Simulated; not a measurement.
# How far exchange reaches in MnO

Manganosite (MnO) in the cubic space group Fm3̄m, a = 4.446 Å. The couplings belong to the antiferromagnetic state, computed with PBE+U (a plane-wave cutoff of 420 eV and 10 × 10 × 5 k-points for the magnetic cell of 4 atoms), with U = 4 eV on Mn d; the moments are 4.24 μB on Mn, counted near the atoms alone. They come from small turns of the moments, whose directions were held while everything else could respond. Energies follow E = −Σ J(ij) e(i)·e(j) over all i ≠ j (each pair enters twice) with unit vectors e; J > 0 favours parallel moments.

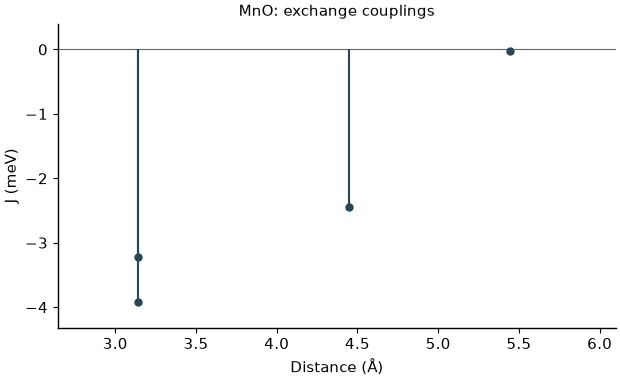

The strongest couplings join Mn–Mn pairs 3.14 Å apart (12 neighbours); they aren't all alike and run from −3.92 to −3.22 meV. The next strongest, −2.45 meV at 4.45 Å, favours antiparallel moments. No pair farther apart than 4.45 Å has more than a tenth of the largest coupling. Not all pairs are satisfied: 35 % of the summed |J| works against the order that the crystal takes in this run. As a check, the couplings were set against total energies of other collinear orders: the costlier of the two lies 76.5 meV a magnetic atom above this state in self-consistent runs, and 78.0 meV by the couplings. The measured Néel temperature is about 118 K (arXiv:1410.6377).

What the underlying runs cost (PBE+U, spin-polarised, MnO, cutoff 420 eV), all on 4 threads of AMD EPYC 9R45 (Zen 5), shared host:

| run | atoms | k-mesh | wall time |
| --- | --- | --- | --- |
| SCF | 2 | 10×10×10 | 0.41 s |
| SCF | 4 | 10×5×10 | 0.76 s |
| SCF, exchange couplings and bands, from a saved state | 4 | 10×10×5 | 3.5 min |

Each time is that of one step. Some steps read the files of earlier runs, which need not all be listed here.
